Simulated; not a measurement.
## AlN2H7O: geometry relaxation

AlN2H7O, computed with RKS PBE0-D4/def2-SVP.

The input holds or restrains some coordinates.

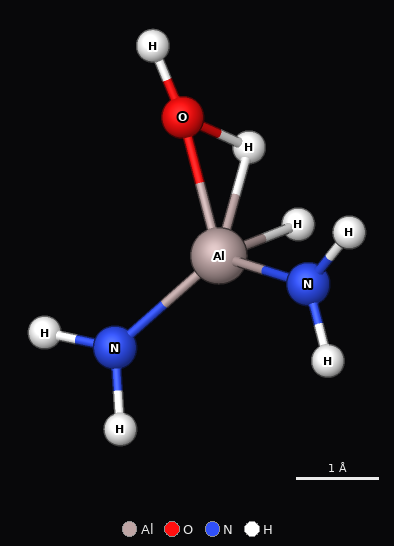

The structure as given in the input (ball-and-stick view, seen at a tilt). Sticks mark near contacts. Bond lengths as drawn: Al–H 1.70 to 1.71 Å, Al–N 1.79 Å, Al–O 1.76 Å, H–N 1.01 Å and H–O 0.96 to 1.23 Å.

## Key numbers

- outcome: converged under the restraints of the input
- total energy: −11724.7830 eV
- mean-field energy: −11724.6340 eV
- dispersion energy: −0.1490 eV
- SCF solution under orbital rotations: stable
- largest force (length of the vector) at the end, held atoms and coordinates included: 1.875 eV/Å
- dipole moment: 1.99 D
- hardware: 4 threads of Intel Xeon @ 2.50GHz, 180 GiB of memory available, shared host
- wall time: 24 s (CPU time 59 s)
- peak memory: 0.2 GiB

## Input
```yaml
crystal:
  periodic: [false, false, false]
  atoms:
    - {symbol: Al, position_ang: [-0.054300, -0.042900, -0.021000]}
    - {symbol: O, position_ang: [0.239200, 1.660600, -0.326600]}
    - {symbol: N, position_ang: [1.012400, -1.132200, -0.949500]}
    - {symbol: N, position_ang: [-0.617200, -0.391100, 1.636800]}
    - {symbol: H, position_ang: [-0.790200, 1.238600, -0.854000]}
    - {symbol: H, position_ang: [-1.435100, 0.264000, -0.978700]}
    - {symbol: H, position_ang: [0.579700, 2.552300, -0.372100]}
    - {symbol: H, position_ang: [1.042600, -2.127700, -0.786900]}
    - {symbol: H, position_ang: [1.649400, -0.929500, -1.706900]}
    - {symbol: H, position_ang: [-0.914700, 0.239100, 2.367800]}
    - {symbol: H, position_ang: [-0.711800, -1.331300, 1.991100]}
basis:
  gaussian: {orbitals: def2-SVP}
hamiltonian: {xc: pbe0, dispersion: d4}
relax: {f_tol: 0.04, max_steps: 150, escape_saddle: false, constraints: [{distance: [0, 5]}, {distance: [1, 4]}, {distance: [0, 1]}, {distance: [4, 5]}]}
```

Command:
```bash
dft run in.yaml --threads 4 --pin off --events-out ev --progress --plain --max-ram 9574MiB
```

## Output
```
Functional definition: PBE0
  name "PBE0"
  cite "Adamo & Barone, J. Chem. Phys. 110, 6158 (1999) doi:10.1063/1.478522"
  cite "Perdew, Burke & Ernzerhof, Phys. Rev. Lett. 77, 3865 (1996) doi:10.1103/PhysRevLett.77.3865"
  parent pbe
  parameter a = 0.25
  parameter kappa = 0.804
  parameter beta = 0.06672455060314922
  exchange = (1 - a)*pbe_x(kappa = kappa, mu = beta*pi^2/3) + a*exact_x
  correlation = pbe_c(beta = beta)
1010 factors; integrals over basis functions are off by at most 3.0e-4 eV
mean field evaluation 1: about -11710.7612 eV, gradient 8.4e1 eV
mean field evaluation 2: about -11696.4548 eV, gradient 1.1e2 eV
mean field evaluation 4: about -11724.3890 eV, gradient 2.9e0 eV
mean field evaluation 8: about -11724.4265 eV, gradient 2.3e-2 eV
mean field -11724.42652472 eV, -430.8647276818 hartree, gradient 1.1e-5 eV, S^2 0.000000; 0 other end points of the search recorded, 0 dependent functions left out
the calculation of the forces begins
reference -11724.42655572 eV, -430.8647288211 hartree; 21, 21 occupied and 74, 74 virtual orbitals, 1010 factors
relax step   1: F+E_penalty+E_count = -11724.57539735 eV  Δ(F+E_penalty+E_count) = +0.000e0 eV  max|allowed force component| = 9.612e-1 eV/Å  Δτ_max = 0.0000 Å  (25 SCF iters, accepted)
  distance Al 0 - H 5 held at 1.708211 Å   reaction = -8.0306e-1 eV/Å
  distance O 1 - H 4 held at 1.231219 Å   reaction = +2.8979e-1 eV/Å
  distance Al 0 - O 1 held at 1.755405 Å   reaction = -1.3212e0 eV/Å
  distance H 4 - H 5 held at 1.175283 Å   reaction = +1.1504e0 eV/Å
these checks for a lower state are left out or cut short: starts, cluster_reference, orbital_swaps, neighbouring_geometries, increment
1010 factors; integrals over basis functions are off by at most 3.1e-4 eV
mean field evaluation 16: about -11724.4663 eV, gradient 5.1e0 eV
mean field -11724.55285459 eV, -430.8693702187 hartree, gradient 7.5e-6 eV, S^2 0.000000; 0 other end points of the search recorded, 0 dependent functions left out
the calculation of the forces begins
reference -11724.55288555 eV, -430.8693713567 hartree; 21, 21 occupied and 74, 74 virtual orbitals, 1010 factors
relax step   2: F+E_penalty+E_count = -11724.70169690 eV  Δ(F+E_penalty+E_count) = -1.263e-1 eV  max|allowed force component| = 2.948e-1 eV/Å  Δτ_max = 0.1117 Å  (28 SCF iters, accepted)
  distance Al 0 - H 5 held at 1.708211 Å   reaction = -7.2936e-1 eV/Å
  distance O 1 - H 4 held at 1.231219 Å   reaction = +6.6258e-1 eV/Å
  distance Al 0 - O 1 held at 1.755405 Å   reaction = -1.5295e0 eV/Å
  distance H 4 - H 5 held at 1.175283 Å   reaction = +1.0110e0 eV/Å
these checks for a lower state are left out or cut short: starts, cluster_reference, orbital_swaps, neighbouring_geometries, increment
1010 factors; integrals over basis functions are off by at most 3.2e-4 eV
mean field -11724.59472648 eV, -430.8709089823 hartree, gradient 1.3e-5 eV, S^2 0.000000; 0 other end points of the search recorded, 0 dependent functions left out
the calculation of the forces begins
reference -11724.59475753 eV, -430.8709101236 hartree; 21, 21 occupied and 74, 74 virtual orbitals, 1010 factors
relax step   3: F+E_penalty+E_count = -11724.74345910 eV  Δ(F+E_penalty+E_count) = -4.176e-2 eV  max|allowed force component| = 3.219e-1 eV/Å  Δτ_max = 0.1105 Å  (27 SCF iters, accepted)
  distance Al 0 - H 5 held at 1.708211 Å   reaction = -6.9690e-1 eV/Å
  distance O 1 - H 4 held at 1.231219 Å   reaction = +8.9070e-1 eV/Å
  distance Al 0 - O 1 held at 1.755405 Å   reaction = -1.7486e0 eV/Å
  distance H 4 - H 5 held at 1.175283 Å   reaction = +9.3017e-1 eV/Å
these checks for a lower state are left out or cut short: starts, cluster_reference, orbital_swaps, neighbouring_geometries, increment
1010 factors; integrals over basis functions are off by at most 3.3e-4 eV
mean field evaluation 32: about -11724.6280 eV, gradient 2.5e-1 eV
mean field -11724.62852086 eV, -430.8721509029 hartree, gradient 2.3e-5 eV, S^2 0.000000; 0 other end points of the search recorded, 0 dependent functions left out
the calculation of the forces begins
reference -11724.62855155 eV, -430.8721520310 hartree; 21, 21 occupied and 74, 74 virtual orbitals, 1010 factors
relax step   4: F+E_penalty+E_count = -11724.77764318 eV  Δ(F+E_penalty+E_count) = -3.418e-2 eV  max|allowed force component| = 3.854e-1 eV/Å  Δτ_max = 0.1347 Å  (27 SCF iters, accepted)
  distance Al 0 - H 5 held at 1.708211 Å   reaction = -7.6312e-1 eV/Å
  distance O 1 - H 4 held at 1.231219 Å   reaction = +9.0193e-1 eV/Å
  distance Al 0 - O 1 held at 1.755405 Å   reaction = -1.4018e0 eV/Å
  distance H 4 - H 5 held at 1.175283 Å   reaction = +9.9990e-1 eV/Å
these checks for a lower state are left out or cut short: starts, cluster_reference, orbital_swaps, neighbouring_geometries, increment
1010 factors; integrals over basis functions are off by at most 3.3e-4 eV
mean field -11724.63232925 eV, -430.8722908586 hartree, gradient 9.5e-6 eV, S^2 0.000000; 0 other end points of the search recorded, 0 dependent functions left out
the calculation of the forces begins
reference -11724.63235982 eV, -430.8722919822 hartree; 21, 21 occupied and 74, 74 virtual orbitals, 1010 factors
relax step   5: F+E_penalty+E_count = -11724.78130156 eV  Δ(F+E_penalty+E_count) = -3.658e-3 eV  max|allowed force component| = 2.637e-1 eV/Å  Δτ_max = 0.0622 Å  (27 SCF iters, accepted)
  distance Al 0 - H 5 held at 1.708211 Å   reaction = -7.2424e-1 eV/Å
  distance O 1 - H 4 held at 1.231219 Å   reaction = +6.6445e-1 eV/Å
  distance Al 0 - O 1 held at 1.755405 Å   reaction = -1.6896e0 eV/Å
  distance H 4 - H 5 held at 1.175283 Å   reaction = +8.9442e-1 eV/Å
these checks for a lower state are left out or cut short: starts, cluster_reference, orbital_swaps, neighbouring_geometries, increment
1010 factors; integrals over basis functions are off by at most 3.3e-4 eV
mean field -11724.63396352 eV, -430.8723509171 hartree, gradient 8.4e-5 eV, S^2 0.000000; 0 other end points of the search recorded, 0 dependent functions left out
the calculation of the forces begins
reference -11724.63399406 eV, -430.8723520393 hartree; 21, 21 occupied and 74, 74 virtual orbitals, 1010 factors
relax step   6: F+E_penalty+E_count = -11724.78295236 eV  Δ(F+E_penalty+E_count) = -1.651e-3 eV  max|allowed force component| = 5.727e-3 eV/Å  Δτ_max = 0.0179 Å  (25 SCF iters, accepted)
  distance Al 0 - H 5 held at 1.708211 Å   reaction = -7.2761e-1 eV/Å
  distance O 1 - H 4 held at 1.231219 Å   reaction = +7.8317e-1 eV/Å
  distance Al 0 - O 1 held at 1.755405 Å   reaction = -1.5832e0 eV/Å
  distance H 4 - H 5 held at 1.175283 Å   reaction = +9.3542e-1 eV/Å
1010 factors; integrals over basis functions are off by at most 3.3e-4 eV
mean field evaluation 64: about -11724.6340 eV, gradient 1.2e-5 eV
```

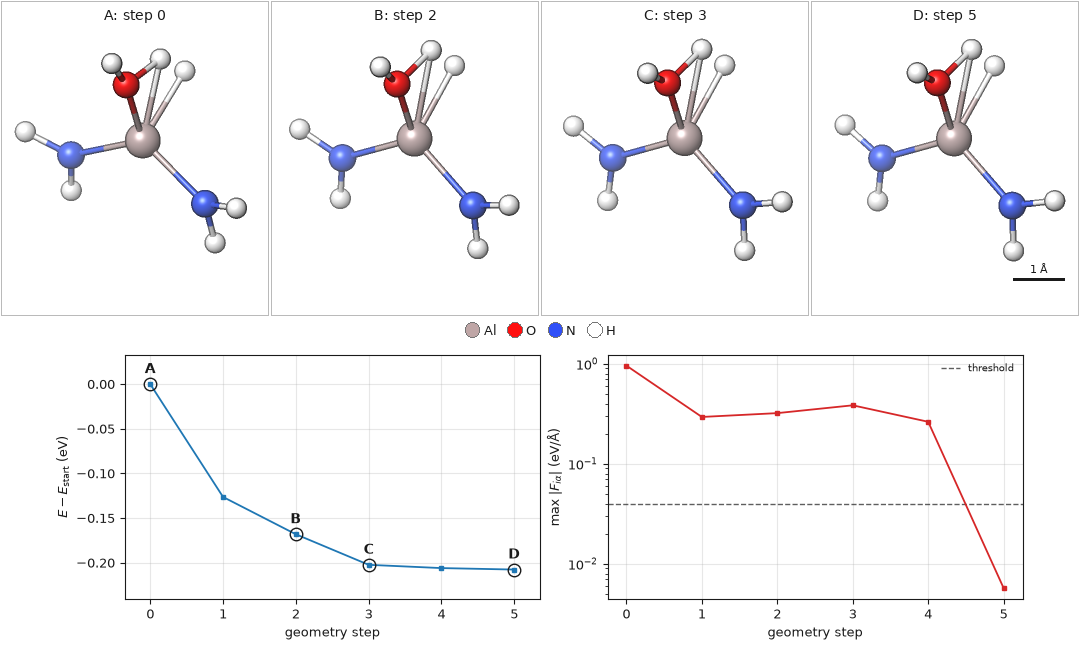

Frames of the restrained relaxation (ball-and-stick view, seen at a tilt) above the curves, on which the letters mark them (the first geometry is step 0 here and step 1 in the log).

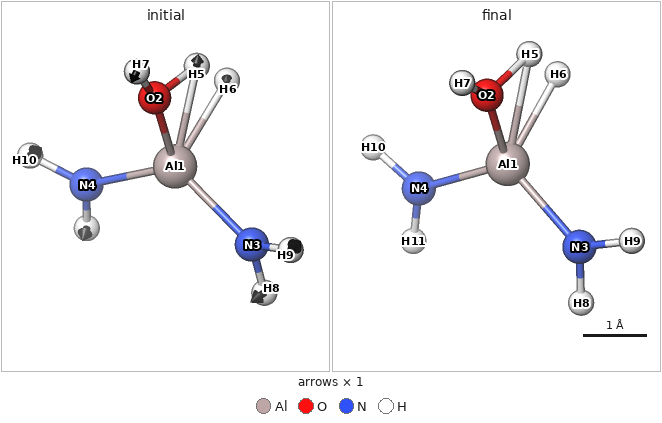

Before (left) and after (right) the restrained relaxation, at one scale (ball-and-stick view, seen at a tilt). The black arrows give the displacements, at true length. After 5 geometry steps the energy has fallen by 0.208 eV. Largest force component left free by the constraints: 0.96 eV/Å at the start, 0.0057 eV/Å at the end. The atom that moves furthest after the best rigid fit is H9 (0.33 Å). Largest moves by element: H 0.33 Å, N 0.07 Å, O 0.05 Å, Al 0.05 Å. Among the contacts that change: Al1–H5 1.696 → 1.863 Å, O2–H7 0.956 → 0.960 Å. Among the angles that change: Al1–O2–H7 166.8° → 151.5°, Al1–O2–H5 66.6° → 74.9°, H5–O2–H7 126.7° → 133.6°. (Atoms are counted from 1 in the order of the input.)

```
mean field -11724.63396352 eV, -430.8723509171 hartree, gradient 8.4e-5 eV, S^2 0.000000; 1 other end points of the search recorded, 0 dependent functions left out
the calculation of the forces begins
reference -11724.63399406 eV, -430.8723520393 hartree; 21, 21 occupied and 74, 74 virtual orbitals, 1010 factors
Total energy: -11724.78298289 eV, -430.8778272780 hartree
Atom 0 at    -0.094478    -0.034645    -0.050557 Å, force     0.304715    -1.717923     0.686999 eV/Å
Atom 1 at     0.198179     1.669733    -0.352039 Å, force    -0.404349     1.377335    -0.647479 eV/Å
Atom 2 at     1.020378    -1.152797    -0.884971 Å, force     0.003287    -0.004925    -0.005727 eV/Å
Atom 3 at    -0.561857    -0.431273     1.626987 Å, force    -0.002391     0.000041     0.004868 eV/Å
Atom 4 at    -0.850778     1.414365    -0.943964 Å, force     0.203955    -0.647399     0.315452 eV/Å
Atom 5 at    -1.432508     0.396074    -1.021197 Å, force    -0.105820     0.994009    -0.354772 eV/Å
Atom 6 at     0.722275     2.467049    -0.246891 Å, force    -0.000213     0.002223    -0.001260 eV/Å
Atom 7 at     1.240087    -2.088813    -0.566113 Å, force    -0.000344     0.001340     0.002473 eV/Å
Atom 8 at     1.360485    -1.035632    -1.831814 Å, force    -0.000228    -0.002388     0.000223 eV/Å
Atom 9 at    -1.166464     0.134064     2.210674 Å, force     0.000706     0.000564     0.002085 eV/Å
Atom 10 at    -0.435317    -1.338225     2.059884 Å, force     0.000681    -0.002875    -0.002863 eV/Å
Dipole moment:     0.112979     0.397431    -0.040645 e Å
```

## Trajectory as extended XYZ (Å, eV, eV/Å), 6 frames, from step=1 to step=6
```
11
Properties=species:S:1:pos:R:3:forces:R:3 step=1 energy=-11724.57540
Al   -0.0543   -0.0429   -0.0210    0.6202  -1.8492   0.9165
O     0.2392    1.6606   -0.3266   -0.2970   0.7884  -0.4083
N     1.0124   -1.1322   -0.9495    0.0251  -0.1510   0.2171
N    -0.6172   -0.3911    1.6368    0.1612  -0.2160  -0.0014
H    -0.7902    1.2386   -0.8540   -0.9314   0.1065  -0.6159
H    -1.4351    0.2640   -0.9787    0.3677   1.3443  -0.1567
H     0.5797    2.5523   -0.3721    0.0403  -0.0074   0.0262
H     1.0426   -2.1277   -0.7869    0.0226  -0.2436   0.1105
H     1.6494   -0.9295   -1.7069   -0.0353   0.2404  -0.0689
H    -0.9147    0.2391    2.3678   -0.0187   0.2399  -0.0894
H    -0.7118   -1.3313    1.9911    0.0453  -0.2524   0.0704
11
Properties=species:S:1:pos:R:3:forces:R:3 step=2 energy=-11724.70170
Al   -0.0952   -0.0525   -0.0444    0.4253  -1.6361   0.7333
O     0.2173    1.6499   -0.3371   -0.4548   1.3477  -0.6713
N     1.0085   -1.1502   -0.9192    0.0160  -0.2801   0.1340
N    -0.5974   -0.4192    1.6294    0.0517  -0.2948   0.0759
H    -0.8280    1.3310   -0.9042   -0.1619  -0.4086   0.0168
H    -1.4492    0.3389   -1.0096    0.0844   1.0664  -0.2545
H     0.5960    2.5301   -0.3537    0.0949  -0.1332   0.0977
H     1.0766   -2.1425   -0.7169    0.0234   0.0547   0.0273
H     1.6266   -0.9413   -1.6926   -0.0844   0.1293  -0.0412
H    -0.9152    0.2186    2.3477   -0.0424   0.1121  -0.1053
H    -0.6401   -1.3628    2.0007    0.0480   0.0427  -0.0126
11
Properties=species:S:1:pos:R:3:forces:R:3 step=3 energy=-11724.74346
Al   -0.1063   -0.0518   -0.0520    0.2856  -1.6483   0.6503
O     0.2097    1.6504   -0.3416   -0.4915   1.7519  -0.8108
N     1.0062   -1.1665   -0.8949    0.1811  -0.2555  -0.1156
N    -0.5814   -0.4431    1.6248   -0.0774  -0.1343   0.2933
H    -0.8413    1.4000   -0.9320    0.2603  -0.7202   0.3698
H    -1.4409    0.3931   -1.0210   -0.1306   0.8975  -0.3399
H     0.6276    2.5155   -0.3280    0.1091  -0.2239   0.1331
H     1.1399   -2.1429   -0.6307    0.0044   0.3177  -0.1110
H     1.5330   -0.9677   -1.7450   -0.2210  -0.0823   0.2551
H    -1.0086    0.1939    2.2966    0.0929  -0.2245  -0.2450
H    -0.5379   -1.3810    2.0238   -0.0130   0.3219  -0.0794
11
Properties=species:S:1:pos:R:3:forces:R:3 step=4 energy=-11724.77764
Al   -0.1102   -0.0422   -0.0578    0.3132  -1.7432   0.7042
O     0.1937    1.6610   -0.3548   -0.6208   0.9917  -0.6763
N     1.0008   -1.1625   -0.8930   -0.0620   0.0770   0.0985
N    -0.5820   -0.4415    1.6173    0.0763   0.0196  -0.1233
H    -0.8570    1.4103   -0.9456    0.1615  -0.6522   0.2904
H    -1.4469    0.3970   -1.0265   -0.0820   1.0074  -0.3432
H     0.7160    2.4497   -0.2506    0.2464   0.3854   0.0452
H     1.2238   -2.0988   -0.5840    0.0137  -0.0732   0.0200
H     1.4200   -0.9964   -1.7963    0.0476  -0.0036  -0.1418
H    -1.1102    0.1628    2.2296   -0.0983   0.0632   0.0922
H    -0.4480   -1.3395    2.0616    0.0046  -0.0722   0.0343
11
Properties=species:S:1:pos:R:3:forces:R:3 step=5 energy=-11724.78130
Al   -0.0991   -0.0380   -0.0523    0.3398  -1.6986   0.7002
O     0.1934    1.6660   -0.3560   -0.2161   1.6262  -0.6001
N     1.0250   -1.1496   -0.8839    0.0054  -0.0371  -0.0231
N    -0.5586   -0.4272    1.6295   -0.0253  -0.0212   0.0262
H    -0.8570    1.4108   -0.9453    0.2030  -0.6315   0.3046
H    -1.4380    0.3921   -1.0220   -0.1035   0.9989  -0.3487
H     0.7304    2.4614   -0.2421   -0.2015  -0.2637  -0.0516
H     1.2310   -2.0933   -0.5778   -0.0047   0.0112   0.0116
H     1.3748   -1.0262   -1.8268   -0.0132   0.0106   0.0125
H    -1.1621    0.1393    2.2139    0.0073   0.0015  -0.0183
H    -0.4397   -1.3354    2.0628    0.0090   0.0037  -0.0133
11
Properties=species:S:1:pos:R:3:forces:R:3 step=6 energy=-11724.78295
Al   -0.0945   -0.0346   -0.0506    0.3047  -1.7179   0.6870
O     0.1982    1.6697   -0.3520   -0.4043   1.3773  -0.6475
N     1.0204   -1.1528   -0.8850    0.0033  -0.0049  -0.0057
N    -0.5619   -0.4313    1.6270   -0.0024   0.0000   0.0049
H    -0.8508    1.4144   -0.9440    0.2040  -0.6474   0.3155
H    -1.4325    0.3961   -1.0212   -0.1058   0.9940  -0.3548
H     0.7223    2.4670   -0.2469   -0.0002   0.0022  -0.0013
H     1.2401   -2.0888   -0.5661   -0.0003   0.0013   0.0025
H     1.3605   -1.0356   -1.8318   -0.0002  -0.0024   0.0002
H    -1.1665    0.1341    2.2107    0.0007   0.0006   0.0021
H    -0.4353   -1.3382    2.0599    0.0007  -0.0029  -0.0029
```
